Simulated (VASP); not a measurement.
# Where the states of PtGe lie

PtGe (space group Pnma, No. 62), with a = 5.769 Å, b = 3.709 Å and c = 6.137 Å. An r²SCAN calculation by VASP (a plane-wave cutoff of 450 eV and 8 × 13 × 8 k-points). Zero is the Fermi level.

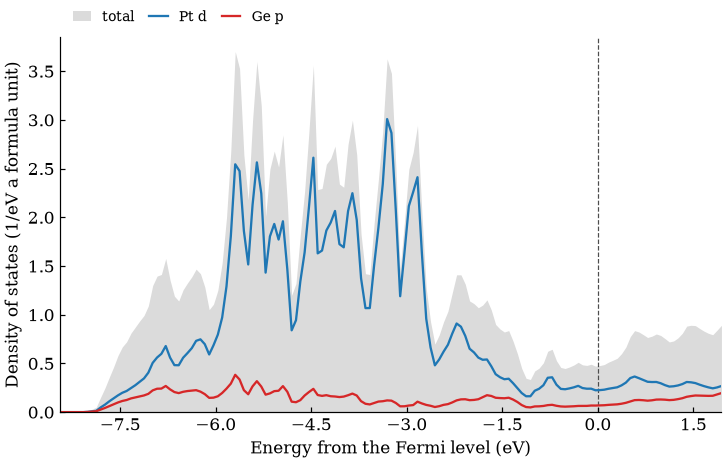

The density of states at the Fermi level is 0.47 per eV and formula unit. The filled states reach without a break from zero down to about −7.9 eV and hold 12 electrons a formula unit; taken together they are mostly Pt d (about 65 %). The run's other 12 electrons a formula unit lie deeper. The curves by orbital and the shares of the total count only what lies inside spheres round the atoms; the rest lies between them. No spin–orbit coupling is included, which for Pt changes the states noticeably.

Cost of the run (VASP, SCF and DOS, r2SCAN, GePt, 8 atoms, k-mesh 8×13×8, cutoff 450 eV): 17 min of wall time on 2 MPI ranks of Intel Xeon 6975P-C (Granite Rapids), shared host.
